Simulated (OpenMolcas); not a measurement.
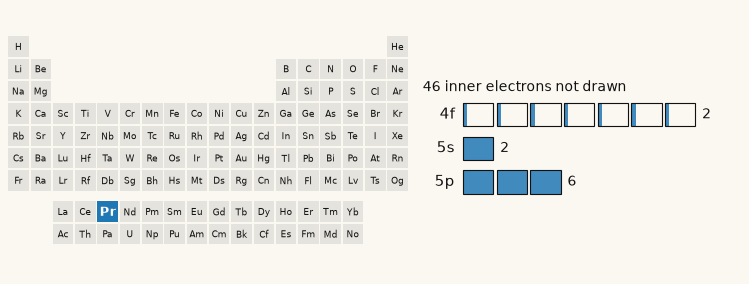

Left, the place of praseodymium in the periodic table; right, the outer shells of the leading configuration of the lowest level: a box for each of the 2l + 1 orbitals, shaded by the share of the shell that is filled, with the electron count at the right.

# Run report: Pr³⁺, multiconfigurational calculation

System: Pr³⁺, among 4 point charges of −2 e at 2.34 Å, tetrahedron (Td), whose field is part of the energies.
Method: state-averaged CASSCF, active space 2 electrons in the shell 4f, basis ANO-RCC-VDZP, DKH2 scalar Hamiltonian, spin-orbit coupling by RASSI with atomic mean-field integrals (OpenMolcas).

Input:
```
&GATEWAY
Coord
1

Pr 0.0 0.0 0.0
Basis=ANO-RCC-VDZP
Group=NoSym
NoMove
AngMom=0.0 0.0 0.0
AMFI
XField
4 Angstrom 0
1.351000 1.351000 1.351000 -2.000000
1.351000 -1.351000 -1.351000 -2.000000
-1.351000 1.351000 -1.351000 -2.000000
-1.351000 -1.351000 1.351000 -2.000000
&SEWARD
&RASSCF
FileOrb=start.orb
Symmetry=1
Spin=3
nActEl=2 0 0
Inactive=27
Ras2=7
CIRoot=21 21 1
SDav=21
CIMx=300
Iter=120 100
PrWF=0.3
OrbListing=Nothing
MaxOrb=0
>>> COPY $Project.JobIph JOB001
&RASSCF
FileOrb=start.orb
Symmetry=1
Spin=1
nActEl=2 0 0
Inactive=27
Ras2=7
CIRoot=28 28 1
SDav=28
CIMx=300
Iter=120 100
PrWF=0.3
OrbListing=Nothing
MaxOrb=0
CIOnly
>>> COPY $Project.JobIph JOB002
&RASSI
NrOfJobIphs=2 21 27
1 2 3 4 5 6 7 8 9 10 11 12 13 14 15 16 17 18 19 20 21
1 2 3 4 5 6 7 8 9 10 11 12 13 14 15 16 17 18 19 20 21 22 23 24 25 26 27
IphNames
JOB001
JOB002
EJob
SpinOrbit
DIPRint=1.0
SOCoupling=1000.0
Subsets=2
Property=9
'ANGMOM' 1 'ANGMOM' 2 'ANGMOM' 3 'MLTPL  1' 1 'MLTPL  1' 2 'MLTPL  1' 3
'AMFI' 1 'AMFI' 2 'AMFI' 3
SOProperty=3
'ANGMOM' 1 'ANGMOM' 2 'ANGMOM' 3
```

The file start.orb holds starting orbitals from an earlier step. A driver script formed the levels outside the program, from RASSI's spin-orbit matrix and the active-space energies, averaged over the components of each term or state.

Command:
```bash
OMP_NUM_THREADS=1 MOLCAS_MEM=2252 MOLCAS_PROJECT=a pymolcas a.inp > a.log  # once for each step of the input, in one work folder
```

The program's output (extracts):
```
--- SEWARD ---
Basis set label: PR.ANO-RCC...7S6P4D2F1G.

      Electronic valence basis set:
      ------------------
      Associated Effective Charge  59.000000 au
      Associated Actual Charge     59.000000 au
      Nuclear Model: Point charge

      Shell  nPrim  nBasis  Cartesian Spherical Contaminant
         s      25       7        X
         p      22       6        X
         d      15       4                 X
         f      11       2                 X
         g       4       1                 X
                  Relativistic Douglas-Kroll-Hess integrals:
                    - DKH order of Hamiltonian: 2
                    - DKH order of Properties : 0
                  Atomic mean-field integrals
--- RASSCF ---
Wave function specifications:
      -----------------------------

      Number of closed shell electrons          54
      Number of electrons in active shells       2
      Max number of holes in RAS1 space          0
      Max nr of electrons in RAS3 space          0
      Number of inactive orbitals               27
      Number of active orbitals                  7
      Number of secondary orbitals              34
      Spin quantum number                      1.0
      State symmetry                             1
Orbital specifications:
      -----------------------

      Symmetry species                           1
                                                 a
      Frozen orbitals                            0
      Inactive orbitals                         27
      Active orbitals                            7
      RAS1 orbitals                              0
      RAS2 orbitals                              7
      RAS3 orbitals                              0
      Secondary orbitals                        34
      Deleted orbitals                           0
      Number of basis functions                 68
      Number of CSFs                            21
      Number of root(s) required                21
      Iter CI   SX   CI       RASSCF       Energy    max ROT     max BLB   max BLB  Level Ln srch  Step   QN
          iter iter root      energy       change     param      element    value   shift minimum  type update
 Nr of preliminary CI iterations:   1
      Total energies have been shifted. Add                -9000.00 au
        1   1    8    0  -233.83060598    0.00E+00  -7.22E-02   27  42 1 -1.80E-01*  0.48   0.00    SX    NO
        2   1    9    0  -233.89279111   -6.22E-02* -1.98E-02   21  50 1  4.80E-02*  0.66   0.00    SX    NO
        3   1    8    0  -233.89784231   -5.05E-03*  5.12E-03   27  43 1  2.03E-02*  0.63   0.00    SX    NO
        4   1    7    0  -233.89861764   -7.75E-04*  2.99E-03   27  43 1  1.09E-02*  0.63   0.00    SX    NO
        5   1    7    0  -233.89880295   -1.85E-04*  3.00E-03   27  43 1  5.94E-03*  0.63   2.02    LS   YES
        6   1    7    0  -233.89886653   -6.36E-05* -9.26E-04   19  48 1 -2.33E-03*  0.63   1.02    QN   YES
        7   1    5    0  -233.89887642   -9.88E-06*  1.64E-04   25  37 1 -6.47E-04*  0.63   1.01    QN   YES
        8   1    5    0  -233.89887730   -8.82E-07*  8.28E-05   27  39 1 -2.51E-04*  0.63   1.51    LS   YES
        9   1    5    0  -233.89887741   -1.12E-07*  3.33E-05   24  54 1  6.54E-05   0.63   1.00    QN   YES
       10   1    4    0  -233.89887742   -1.32E-08* -2.36E-05   25  40 1 -2.40E-05   0.63   1.60    QN   YES
       11   1    3    0  -233.89887743   -2.72E-09  -3.54E-06   21  50 1 -3.76E-06   0.63   1.04    QN   YES
      Convergence after 11 iterations
       12   1    3    0  -233.89887743   -6.91E-11  -3.54E-06   27  31 1  1.77E-06   0.63   1.04    QN   YES
      Natural orbitals and occupation numbers for root  1
      sym 1:   0.658473   0.307339  -0.000000   0.658473   0.034188   0.034188   0.307339
      Natural orbitals and occupation numbers for root  2
      sym 1:  -0.000000   0.663068   0.663068   0.033825   0.303107   0.303107   0.033825
      Natural orbitals and occupation numbers for root  3
      sym 1:   0.659025   0.000000   0.034557   0.034557   0.306418   0.659025   0.306418
::    RASSCF root number  1 Total energy:  -9233.92703291
::    RASSCF root number  2 Total energy:  -9233.92703291
::    RASSCF root number  3 Total energy:  -9233.92703291
::    RASSCF root number  4 Total energy:  -9233.92677336
::    RASSCF root number  5 Total energy:  -9233.92677336
::    RASSCF root number  6 Total energy:  -9233.92554404
::    RASSCF root number  7 Total energy:  -9233.92554404
::    RASSCF root number  8 Total energy:  -9233.92554404
::    RASSCF root number  9 Total energy:  -9233.92517015
::    RASSCF root number 10 Total energy:  -9233.92517015
::    RASSCF root number 11 Total energy:  -9233.92517015
::    RASSCF root number 12 Total energy:  -9233.89975919
::    RASSCF root number 13 Total energy:  -9233.89895517
::    RASSCF root number 14 Total energy:  -9233.89895517
::    RASSCF root number 15 Total energy:  -9233.89895517
::    RASSCF root number 16 Total energy:  -9233.89842190
::    RASSCF root number 17 Total energy:  -9233.89842190
::    RASSCF root number 18 Total energy:  -9233.89842190
::    RASSCF root number 19 Total energy:  -9233.79924917
::    RASSCF root number 20 Total energy:  -9233.79924917
::    RASSCF root number 21 Total energy:  -9233.79924917
--- RASSCF ---
Wave function specifications:
      -----------------------------

      Number of closed shell electrons          54
      Number of electrons in active shells       2
      Max number of holes in RAS1 space          0
      Max nr of electrons in RAS3 space          0
      Number of inactive orbitals               27
      Number of active orbitals                  7
      Number of secondary orbitals              34
      Spin quantum number                      0.0
      State symmetry                             1
Orbital specifications:
      -----------------------

      Symmetry species                           1
                                                 a
      Frozen orbitals                            0
      Inactive orbitals                         27
      Active orbitals                            7
      RAS1 orbitals                              0
      RAS2 orbitals                              7
      RAS3 orbitals                              0
      Secondary orbitals                        34
      Deleted orbitals                           0
      Number of basis functions                 68
      Number of CSFs                            28
      Number of root(s) required                28
      Iter CI   SX   CI       RASSCF       Energy    max ROT     max BLB   max BLB  Level Ln srch  Step   QN
          iter iter root      energy       change     param      element    value   shift minimum  type update
 Nr of preliminary CI iterations:   1
        1   1    0    0 -9233.83498117    0.00E+00   0.00E+00   32  57 1 -3.86E-03*  0.00   0.00    SX    NO
      Natural orbitals and occupation numbers for root  1
      sym 1:   0.768281   0.008385   0.790173   0.000113   0.226880   0.007126   0.199042
      Natural orbitals and occupation numbers for root  2
      sym 1:   0.001554   0.015720   0.474320   0.864708   0.014282   0.544564   0.084851
      Natural orbitals and occupation numbers for root  3
      sym 1:   0.851060   0.003839   0.020350   0.663570   0.005345   0.348086   0.107750
::    RASSCF root number  1 Total energy:  -9233.89620432
::    RASSCF root number  2 Total energy:  -9233.89620432
::    RASSCF root number  3 Total energy:  -9233.89620432
::    RASSCF root number  4 Total energy:  -9233.89493090
::    RASSCF root number  5 Total energy:  -9233.89493090
::    RASSCF root number  6 Total energy:  -9233.89441449
::    RASSCF root number  7 Total energy:  -9233.89441449
::    RASSCF root number  8 Total energy:  -9233.89441449
::    RASSCF root number  9 Total energy:  -9233.89371999
::    RASSCF root number 10 Total energy:  -9233.83169780
::    RASSCF root number 11 Total energy:  -9233.83169780
::    RASSCF root number 12 Total energy:  -9233.82947589
::    RASSCF root number 13 Total energy:  -9233.82947589
::    RASSCF root number 14 Total energy:  -9233.82947589
::    RASSCF root number 15 Total energy:  -9233.81133568
::    RASSCF root number 16 Total energy:  -9233.81133568
::    RASSCF root number 17 Total energy:  -9233.81121166
::    RASSCF root number 18 Total energy:  -9233.81121166
::    RASSCF root number 19 Total energy:  -9233.81121166
::    RASSCF root number 20 Total energy:  -9233.81085209
::    RASSCF root number 21 Total energy:  -9233.80914602
::    RASSCF root number 22 Total energy:  -9233.80914602
::    RASSCF root number 23 Total energy:  -9233.80914602
::    RASSCF root number 24 Total energy:  -9233.80869317
::    RASSCF root number 25 Total energy:  -9233.80869317
::    RASSCF root number 26 Total energy:  -9233.80869317
::    RASSCF root number 27 Total energy:  -9233.80827420
::    RASSCF root number 28 Total energy:  -9233.64326097
--- RASSI ---
SPIN-FREE ENERGIES:
  (Shifted by EMIN (a.u.) =      -9233.9270329114)

 SF State       Relative EMIN(au)   Rel lowest level(eV)    D:o, cm**(-1)      L_eff

     1             0.0000000000        0.0000000000              0.0000         5.0
     2             0.0000000000        0.0000000000              0.0000         5.0
     3             0.0000000000        0.0000000000              0.0000         5.0
     4             0.0002595538        0.0070628195             56.9655         5.0
     5             0.0002595538        0.0070628195             56.9655         5.0
     6             0.0014888694        0.0405142008            326.7691         5.0
     7             0.0014888694        0.0405142008            326.7691         5.0
     8             0.0014888694        0.0405142008            326.7691         5.0
     9             0.0018627646        0.0506884062            408.8296         5.0
    10             0.0018627646        0.0506884062            408.8296         5.0
    11             0.0018627646        0.0506884062            408.8296         5.0
    12             0.0272737203        0.7421557374           5985.8897         3.0
    13             0.0280777371        0.7640341482           6162.3510         3.0
    14             0.0280777371        0.7640341482           6162.3510         3.0
    15             0.0280777371        0.7640341482           6162.3510         3.0
    16             0.0286110150        0.7785453808           6279.3920         3.0
    17             0.0286110150        0.7785453808           6279.3920         3.0
    18             0.0286110150        0.7785453808           6279.3920         3.0
    22             0.0308285910        0.8388886961           6766.0936         4.0
    23             0.0308285910        0.8388886961           6766.0936         4.0
    24             0.0308285910        0.8388886961           6766.0936         4.0
    25             0.0321020073        0.8735401211           7045.5762         4.0
    26             0.0321020073        0.8735401211           7045.5762         4.0
    27             0.0326184238        0.8875925287           7158.9165         4.0
    28             0.0326184238        0.8875925287           7158.9165         4.0
    29             0.0326184238        0.8875925287           7158.9165         4.0
    30             0.0333129239        0.9064908387           7311.3417         4.0
    31             0.0953351093        2.5942004809          20923.6380         2.0
    32             0.0953351093        2.5942004809          20923.6380         2.0
    33             0.0975570173        2.6546616796          21411.2904         2.0
    34             0.0975570173        2.6546616796          21411.2904         2.0
    35             0.0975570173        2.6546616796          21411.2904         2.0
    36             0.1156972328        3.1482820888          25392.6075         6.0
    37             0.1156972328        3.1482820888          25392.6075         6.0
    38             0.1158212494        3.1516567539          25419.8260         6.0
    39             0.1158212494        3.1516567539          25419.8260         6.0
    40             0.1158212494        3.1516567539          25419.8260         6.0
    41             0.1161808179        3.1614411102          25498.7422         6.0
    42             0.1178868930        3.2078657779          25873.1824         6.0
    43             0.1178868930        3.2078657779          25873.1824         6.0
Eigenvalues of complex Hamiltonian:
   -----------------------------------
  (Shifted by EMIN (a.u.) =      -9233.9270329114)

 SO State       Relative EMIN(au)   Rel lowest level(eV)    D:o, cm**(-1)     J-value

     1            -0.0121010893        0.0000000000              0.0000         3.0
     2            -0.0121010893        0.0000000001              0.0000         3.1
     3            -0.0121010893        0.0000000000              0.0000         3.4
     4            -0.0111485004        0.0259212659            209.0691         2.8
     5            -0.0111485004        0.0259212659            209.0691         3.5
     6            -0.0108065186        0.0352270650            284.1254         3.1
     7            -0.0108065186        0.0352270649            284.1254         2.6
     8            -0.0108065186        0.0352270649            284.1254         3.8
     9            -0.0103674333        0.0471751838            380.4935         3.2
    10            -0.0014920509        0.2886866418           2328.4148         3.8
    11            -0.0014920509        0.2886866418           2328.4148         4.1
    12            -0.0014920509        0.2886866418           2328.4148         4.1
    13            -0.0013284192        0.2931392874           2364.3278         4.6
    14            -0.0013284192        0.2931392874           2364.3278         3.3
    15            -0.0006209357        0.3123908938           2519.6025         4.2
    16            -0.0006209357        0.3123908937           2519.6025         3.9
    17            -0.0006209357        0.3123908939           2519.6025         3.9
    18            -0.0002871889        0.3214726070           2592.8514         3.6
    19            -0.0002871889        0.3214726070           2592.8514         4.8
    20            -0.0002871889        0.3214726071           2592.8514         3.6
    21             0.0090859133        0.5765277111           4650.0096         4.8
    22             0.0093480132        0.5836598138           4707.5339         4.8
    23             0.0093480132        0.5836598137           4707.5339         4.8
    24             0.0093480132        0.5836598138           4707.5339         4.8
    25             0.0096278671        0.5912750263           4768.9547         4.6
    26             0.0096278671        0.5912750262           4768.9547         5.2
    27             0.0096278671        0.5912750262           4768.9547         4.6
    28             0.0105466870        0.6162773898           4970.6124         4.8
    29             0.0107715651        0.6223966335           5019.9674         5.7
    30             0.0107715651        0.6223966336           5019.9674         5.7
    31             0.0107715651        0.6223966336           5019.9674         2.3
    32             0.0108433873        0.6243510149           5035.7305         4.1
    33             0.0108433873        0.6243510148           5035.7305         5.5
    34             0.0195374869        0.8609295194           6943.8649         1.8
    35             0.0195374869        0.8609295194           6943.8649         1.8
    36             0.0195374869        0.8609295193           6943.8649         1.0
    37             0.0198921217        0.8705796241           7021.6982         2.0
    38             0.0198921217        0.8705796240           7021.6982         1.0
    39             0.0254686510        1.0223247152           8245.6049         2.9
    40             0.0254686510        1.0223247152           8245.6049         2.9
    41             0.0254686510        1.0223247152           8245.6049         3.3
Weights of the five most important spin-orbit-free states for each spin-orbit state.

 SO State  Total energy (au)           Spin-free states, spin, and weights
 -------------------------------------------------------------------------------------------------------
    1        -0.012101       5 1.0  0.2806    2 1.0  0.2412    3 1.0  0.2368    1 1.0  0.1295    4 1.0  0.0829
    2        -0.012101       3 1.0  0.3256    5 1.0  0.2045    1 1.0  0.1765    4 1.0  0.1591    2 1.0  0.1055
    3        -0.012101       4 1.0  0.3033    1 1.0  0.3015    2 1.0  0.2608    5 1.0  0.0602    3 1.0  0.0452
    4        -0.011149       8 1.0  0.2709    3 1.0  0.2004    6 1.0  0.1526    1 1.0  0.1041    7 1.0  0.0896
    5        -0.011149       7 1.0  0.2525    6 1.0  0.1895    2 1.0  0.1892    1 1.0  0.1264    8 1.0  0.0712
    6        -0.010807       8 1.0  0.2011    7 1.0  0.2004    9 1.0  0.1257   10 1.0  0.1247    4 1.0  0.1185
    7        -0.010807       6 1.0  0.1997    8 1.0  0.1922   11 1.0  0.1759    5 1.0  0.1191    9 1.0  0.0885
    8        -0.010807       6 1.0  0.2018    7 1.0  0.1915   10 1.0  0.1396    9 1.0  0.1379    4 1.0  0.0985
    9        -0.010367      11 1.0  0.3191    9 1.0  0.3191   10 1.0  0.3191   30 0.0  0.0244    1 1.0  0.0058
   10        -0.001492       5 1.0  0.2857    2 1.0  0.1757    3 1.0  0.1411    4 1.0  0.1386    1 1.0  0.0945
   11        -0.001492       4 1.0  0.2556    5 1.0  0.1687    2 1.0  0.1673    1 1.0  0.1552    3 1.0  0.0888
   12        -0.001492       4 1.0  0.2422    5 1.0  0.1820    3 1.0  0.1814    1 1.0  0.1615    2 1.0  0.0683
```

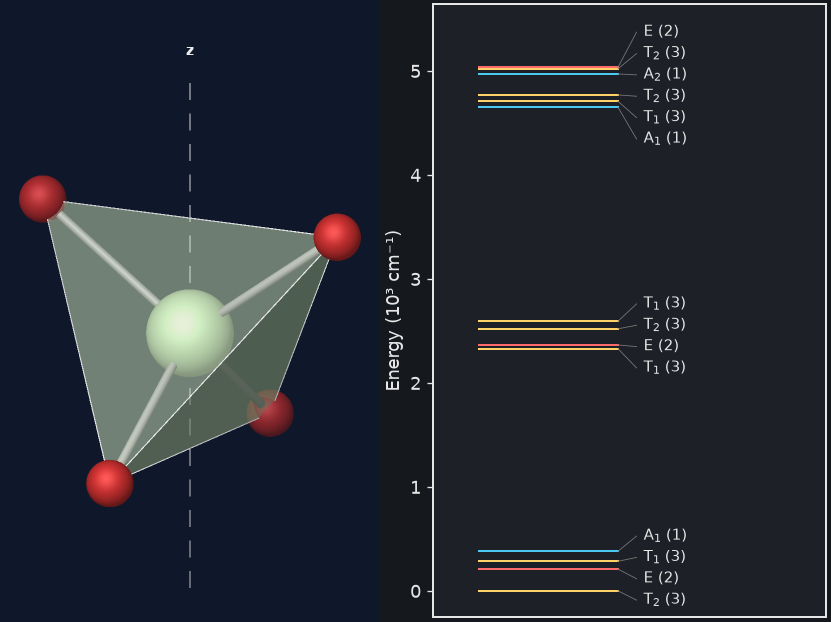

Pr³⁺ (4f²) among 4 point charges of −2 e at 2.34 Å, arranged as: tetrahedron (Td), with its levels. Labels give the representation in O, Td, D4 or D3 as the site allows (double group for half-integer spin) where it could be assigned and, in brackets, the degeneracy; spin-free states, where drawn, share the zero of the spin-orbit levels. The ground level is T₂, 3-fold degenerate, 97 % from states of spin multiplicity 3 (of the 28 states of multiplicity 1, 27 enter the spin-orbit step), effective J = 3.99, with |mJ| = 3 the largest share (58 %). The next level lies at 209 cm⁻¹ (E). The lowest J multiplet spreads over 380 cm⁻¹.

Key numbers:

- outcome: converged
- energy of the lowest spin-free term: −9233.92703 hartree
- energy of the lowest spin-orbit level: −9233.93913 hartree
- largest spread among components of a term: 0.0 cm⁻¹
- hardware: 1 thread of Intel Xeon @ 2.50GHz (Skylake/Cascade Lake), 128 GiB of memory available, shared host
- wall time: 15 s

Remarks:

Without dynamic correlation the splittings between terms come out too large, often by 20 to 50 %. Limits: point charges have no covalency.
